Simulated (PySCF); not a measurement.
# Cyclopropane (C3H6): NMR shifts, electronic excitations and K edges in gas and solvents

Aim: compute the NMR shifts, electronic excitations and K edges of Cyclopropane (C3H6) (`C1CC1`), and see what a dielectric continuum does where one was used.

The runs use PySCF 2.14.0, with density-fitted response routines of our own; the level of theory stands in each step. All values are computed, except where a source is named. Atoms are numbered from 0 throughout.

**Experimental background.**

From NIST CCCBDB Release 22 (SRD 101), experimental dipoles, for the gas: dipole moment 0 D.

NIST CCCBDB Release 22 (SRD 101), experimental polarizabilities reports, for the gas: polarisability 5.64 Å³.

The runs below are set against these values where they give the same quantity.

**1. Starting geometry**

9 atoms, charge 0, multiplicity 1; geometry from: GFN2-xTB.

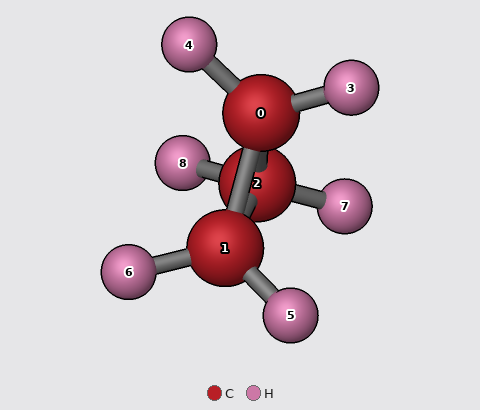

The starting geometry (carbon red, hydrogen pink), atoms numbered; sticks join atoms by distance.

**2. Relaxing the molecule at PBE0-D3(BJ)/def2-SVP**

Job settings and geometry (Å):

```
{"job": {"xc": "PBE0", "basis": "def2-SVP", "d3": "d3bj", "grid": 1, "kind": "geom"}, "charge": 0, "multiplicity": 1}
C     -0.751886    -0.421670     0.016093
C      0.739630    -0.426391     0.135534
C      0.016726     0.850059    -0.159499
H     -1.337778    -0.546064     0.914048
H     -1.196068    -0.875927    -0.856373
H      1.175302    -0.554113     1.114748
H      1.314613    -0.882019    -0.656028
H     -0.043614     1.595796     0.618276
H      0.096636     1.266321    -1.151978
```

Standard output:

```text
step   0  E = -117.66829586  max force = 0.009604
step   1  E = -117.66911185  max force = 0.002293
step   2  E = -117.66912018  max force = 0.000408
optimisation converged
```

It took 10 s on 1 thread, shared host.

Step by step:

| step | energy from step 0 (eV) | largest force component (eV/Å) |
| --- | --- | --- |
| 0 | 0.0000 | 0.4939 |
| 1 | -0.0222 | 0.1179 |
| 2 | -0.0224 | 0.0210 |

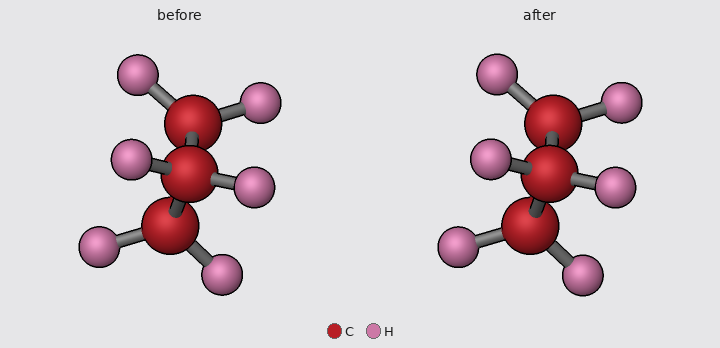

The geometry before (left) and after (right).

Distances of close pairs at the start and the end, largest changes first:

| bond | before (Å) | after (Å) | change (Å) |
| --- | --- | --- | --- |
| C2–H7 | 1.079 | 1.094 | +0.014 |
| C2–H8 | 1.079 | 1.093 | +0.014 |
| C1–H6 | 1.079 | 1.093 | +0.014 |
| C0–H4 | 1.079 | 1.093 | +0.014 |
| C1–H5 | 1.079 | 1.093 | +0.014 |
| C0–H3 | 1.079 | 1.094 | +0.014 |
| C0–C1 | 1.496 | 1.499 | +0.003 |
| C0–C2 | 1.496 | 1.499 | +0.003 |

The final coordinates are the input of the step that follows.

| at the end point | value |
| --- | --- |
| point group (found at 0.08 Å tolerance) | D3h |
| rotational constants (GHz, main isotopes) | 20.198, 20.196, 12.667 |
| dipole moment (D) | 0.00 |

**3. Nuclear shieldings: PBE0/pcSseg-1 in acetonitrile**

Job settings and geometry (Å):

```
{"job": {"kind": "nmr", "xc": "PBE0", "basis": "pcSseg-1", "solvent": "acetonitrile", "pop": true}, "charge": 0, "multiplicity": 1}
C     -0.756778    -0.462520     0.020851
C      0.737417    -0.465527     0.140730
C      0.011842     0.812154    -0.155561
H     -1.348932    -0.587447     0.931618
H     -1.205484    -0.922400    -0.863971
H      1.176261    -0.592669     1.134197
H      1.319577    -0.927562    -0.661350
H     -0.049982     1.566668     0.633530
H      0.093429     1.231909    -1.161979
```

With the program's defaults for keys left out, this is: GIAO PBE0/pcSseg-1 NMR shielding, non-relativistic, IEF-PCM acetonitrile.

Standard output:

```text
coarse grid: 6984 points
cycle   1  E = -117.6934941073  dE =  2.599e-01  |g| = 2.783e-01  |ddm| = 2.426e+00
cycle   2  E = -117.6892880415  dE =  4.206e-03  |g| = 3.198e-01  |ddm| = 4.630e-01
cycle   3  E = -117.7157269086  dE = -2.644e-02  |g| = 1.463e-02  |ddm| = 2.444e-01
cycle   4  E = -117.7157668567  dE = -3.995e-05  |g| = 2.542e-03  |ddm| = 1.190e-02
cycle   5  E = -117.7157682083  dE = -1.352e-06  |g| = 1.388e-04  |ddm| = 2.142e-03
final grid: 65856 points
cycle   6  E = -117.7341007793  dE = -1.728e-05  |g| = 6.145e-03  |ddm| = 1.723e-02
cycle   7  E = -117.7340973123  dE =  3.467e-06  |g| = 7.285e-03  |ddm| = 1.001e-02
cycle   8  E = -117.7341106922  dE = -1.338e-05  |g| = 1.140e-04  |ddm| = 5.212e-03
cycle   9  E = -117.7341106953  dE = -3.068e-09  |g| = 2.447e-05  |ddm| = 1.482e-04
cycle  10  E = -117.7341106954  dE = -1.112e-10  |g| = 2.686e-06  |ddm| = 2.667e-05
converged SCF energy = -117.7341106954

GIAO shielding tensors (ppm)
atom      isotropic    diamagn.    paramagn.     s11        s22        s33       span
  0 C      187.005     251.020     -64.015    159.974    176.680    224.359     64.385
  1 C      187.004     251.006     -64.002    159.966    176.685    224.360     64.393
  2 C      186.994     250.844     -63.850    159.965    176.687    224.330     64.365
  3 H       30.937      30.058       0.879     25.185     26.771     40.854     15.669
  4 H       30.937      30.051       0.886     25.185     26.772     40.854     15.669
  5 H       30.936      30.059       0.878     25.185     26.771     40.853     15.669
  6 H       30.937      30.052       0.885     25.185     26.771     40.854     15.669
  7 H       30.936      30.074       0.862     25.185     26.771     40.853     15.668
  8 H       30.936      30.068       0.868     25.185     26.771     40.852     15.667
```

Run time: 10 s. Hardware: 1 thread, shared host.

The references, computed at this level on geometries of the same kind, shield at (ppm): 1H TMS 31.24, 13C TMS 185.5. Their shielding less the atom's gives the shift. The references are single molecules in the same continuum. Atoms listed in one row are averaged.

| atoms | environment | σ (ppm) | δ (ppm) |
| --- | --- | --- | --- |
| C0, C1, C2 | three-membered-ring carbon | 187.0 | -1.5 |
| H3, H4, H5, H6, H7, H8 | hydrogen on a three-membered-ring carbon | 30.94 | 0.30 |

Charges from the same density, by scheme (e):

| atoms | Mulliken | IAO | Hirshfeld | ESP fit |
| --- | --- | --- | --- | --- |
| C0, C1, C2 | -0.28 | -0.30 | -0.09 | -0.31 |

ESP fit charges:

| atom | value (e) |
| --- | --- |
| C0 | -0.32 |
| C1 | -0.33 |
| C2 | -0.29 |
| H3 | 0.16 |
| H4 | 0.16 |
| H5 | 0.16 |
| H6 | 0.16 |
| H7 | 0.15 |
| H8 | 0.15 |

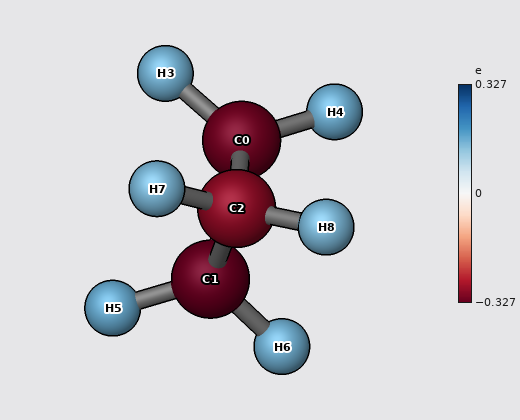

ESP fit charges, as colours on the atoms.

Mayer bond orders: C0–C1 0.98, C1–C2 0.98, C2–C0 0.98.

Ring of atoms C0, C1, C2: NICS(0) -43.9, NICS(1) -8.6, NICS(1)zz -23.7 ppm (means of both faces).

In rings of three or four atoms NICS is ruled by the nearby σ bonds, so it says little on aromaticity.

**4. NMR shieldings: PBE0/pcSseg-1 in tetrahydrofuran**

Settings changed since step 3:

```diff
@@ -1,2 +1,2 @@
-{"job": {"kind": "nmr", "xc": "PBE0", "basis": "pcSseg-1", "solvent": "acetonitrile", "pop": true}, "charge": 0, "multiplicity": 1}
+{"job": {"kind": "nmr", "xc": "PBE0", "basis": "pcSseg-1", "solvent": "tetrahydrofuran", "pop": false}, "charge": 0, "multiplicity": 1}
 C     -0.756778    -0.462520     0.020851
```

With the program's defaults for keys left out, this is: GIAO PBE0/pcSseg-1 NMR shielding, non-relativistic, IEF-PCM tetrahydrofuran.

Standard output:

```text
coarse grid: 6984 points
cycle   1  E = -117.6930349079  dE =  2.604e-01  |g| = 2.792e-01  |ddm| = 2.426e+00
cycle   2  E = -117.6886361171  dE =  4.399e-03  |g| = 3.219e-01  |ddm| = 4.658e-01
cycle   3  E = -117.7154092070  dE = -2.677e-02  |g| = 1.493e-02  |ddm| = 2.469e-01
cycle   4  E = -117.7154507011  dE = -4.149e-05  |g| = 2.567e-03  |ddm| = 1.217e-02
cycle   5  E = -117.7154520879  dE = -1.387e-06  |g| = 1.412e-04  |ddm| = 2.251e-03
final grid: 65856 points
cycle   6  E = -117.7337879805  dE = -1.723e-05  |g| = 6.161e-03  |ddm| = 1.725e-02
cycle   7  E = -117.7337844082  dE =  3.572e-06  |g| = 7.326e-03  |ddm| = 1.007e-02
cycle   8  E = -117.7337979372  dE = -1.353e-05  |g| = 1.160e-04  |ddm| = 5.261e-03
cycle   9  E = -117.7337979404  dE = -3.151e-09  |g| = 2.469e-05  |ddm| = 1.495e-04
cycle  10  E = -117.7337979405  dE = -1.139e-10  |g| = 3.042e-06  |ddm| = 2.615e-05
converged SCF energy = -117.7337979405

GIAO shielding tensors (ppm)
atom      isotropic    diamagn.    paramagn.     s11        s22        s33       span
  0 C      186.793     250.946     -64.153    159.761    176.517    224.101     64.340
  1 C      186.793     250.932     -64.140    159.753    176.522    224.102     64.349
  2 C      186.783     250.769     -63.985    159.753    176.525    224.072     64.319
  3 H       30.948      30.067       0.881     25.203     26.807     40.834     15.630
  4 H       30.949      30.061       0.888     25.204     26.808     40.834     15.630
  5 H       30.948      30.068       0.880     25.203     26.807     40.833     15.630
  6 H       30.948      30.061       0.887     25.204     26.808     40.834     15.631
  7 H       30.948      30.083       0.864     25.203     26.807     40.833     15.629
  8 H       30.948      30.077       0.871     25.204     26.807     40.832     15.628
```

Run time: 7.4 s. Hardware: 1 thread, shared host.

This run: δ C0 -1.5, H3 0.30 ppm (means over like atoms).

**5. TDDFT and polarisability: PBE0/def2-SVPD**

Settings changed since step 4:

```diff
@@ -1,2 +1,2 @@
-{"job": {"kind": "nmr", "xc": "PBE0", "basis": "pcSseg-1", "solvent": "tetrahydrofuran", "pop": false}, "charge": 0, "multiplicity": 1}
+{"job": {"kind": "uv", "xc": "PBE0", "basis": "def2-SVPD", "dynamic": true, "nstates": 6, "ntriplets": 0}, "charge": 0, "multiplicity": 1}
 C     -0.756778    -0.462520     0.020851
```

With the program's defaults for keys left out, this is: TDDFT PBE0/def2-SVPD, vertical, gas phase, core orbitals frozen in the response.

Standard output:

```text
coarse grid: 6984 points
cycle   1  E = -117.6315203737  dE =  2.319e-01  |g| = 2.703e-01  |ddm| = 3.722e+00
cycle   2  E = -117.6262131622  dE =  5.307e-03  |g| = 3.177e-01  |ddm| = 6.135e-01
cycle   3  E = -117.6531699434  dE = -2.696e-02  |g| = 1.517e-02  |ddm| = 2.987e-01
cycle   4  E = -117.6532185038  dE = -4.856e-05  |g| = 2.847e-03  |ddm| = 5.184e-02
cycle   5  E = -117.6532204747  dE = -1.971e-06  |g| = 1.393e-04  |ddm| = 1.172e-02
final grid: 65856 points
cycle   6  E = -117.6711716043  dE = -1.608e-05  |g| = 5.985e-03  |ddm| = 7.553e-02
cycle   7  E = -117.6711676772  dE =  3.927e-06  |g| = 7.205e-03  |ddm| = 1.315e-02
cycle   8  E = -117.6711812414  dE = -1.356e-05  |g| = 1.220e-04  |ddm| = 6.864e-03
cycle   9  E = -117.6711812452  dE = -3.769e-09  |g| = 2.308e-05  |ddm| = 5.999e-04
cycle  10  E = -117.6711812453  dE = -1.140e-10  |g| = 6.305e-06  |ddm| = 7.996e-05
converged SCF energy = -117.6711812453

Static polarisability (au): isotropic 35.694, principal 33.044 37.018 37.020

Singlet excitations
state   eV       nm        f      main configurations
  1   8.1868    151.4   0.00112   H->L 0.99
  2   8.1875    151.4   0.00112   H-1->L 0.99
  3   8.8060    140.8   0.00000   H->L+1 0.38, H-1->L+2 0.37, H->L+2 0.12
  4   8.8784    139.6   0.00001   H->L+2 0.38, H-1->L+1 0.37, H->L+1 0.12
  5   8.9085    139.2   0.09733   H-1->L+2 0.44, H->L+1 0.43
  6   8.9086    139.2   0.09727   H-1->L+1 0.44, H->L+2 0.43
```

Wall time 11 s (1 thread, shared host).

The orbitals next to the gap, with their largest atomic shares:

| orbital | eV | atoms |
| --- | --- | --- |
| HOMO−3 | -10.08 | C1 28 %, C0 26 %, H6 11 % |
| HOMO−2 | -10.08 | C2 35 %, H7 14 %, H8 14 % |
| HOMO−1 | -8.45 | C2 40 %, C1 23 %, C0 20 % |
| HOMO | -8.45 | C0 36 %, C1 33 %, C2 16 % |
| LUMO | 1.07 | C0 18 %, C2 18 %, C1 18 % |
| LUMO+1 | 1.67 | C1 21 %, H5 17 %, H6 17 % |
| LUMO+2 | 1.67 | C2 17 %, C0 15 %, H8 15 % |

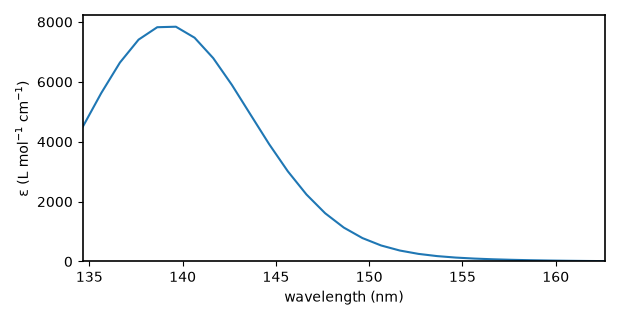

Absorption spectrum: each of the 6 states is a Gaussian band of 0.4 eV half-width at 1/e. Beyond the last state computed it falls off for lack of states.

Further results of this job:

| property | computed | measured |
| --- | --- | --- |
| dipole moment (D) | 0.00 | 0.00 |
| polarisability (Å³) | 5.29 | 5.64 |
| HOMO–LUMO gap (eV) | 9.52 | – |
| −ε(HOMO) (eV) | 8.45 | – |
| C6 with itself (au) | 564 | – |

Measured: gas; NIST CCCBDB Release 22 (SRD 101), experimental dipoles; gas; NIST CCCBDB Release 22 (SRD 101), experimental polarizabilities.

(Continued in part 2 of 2.)
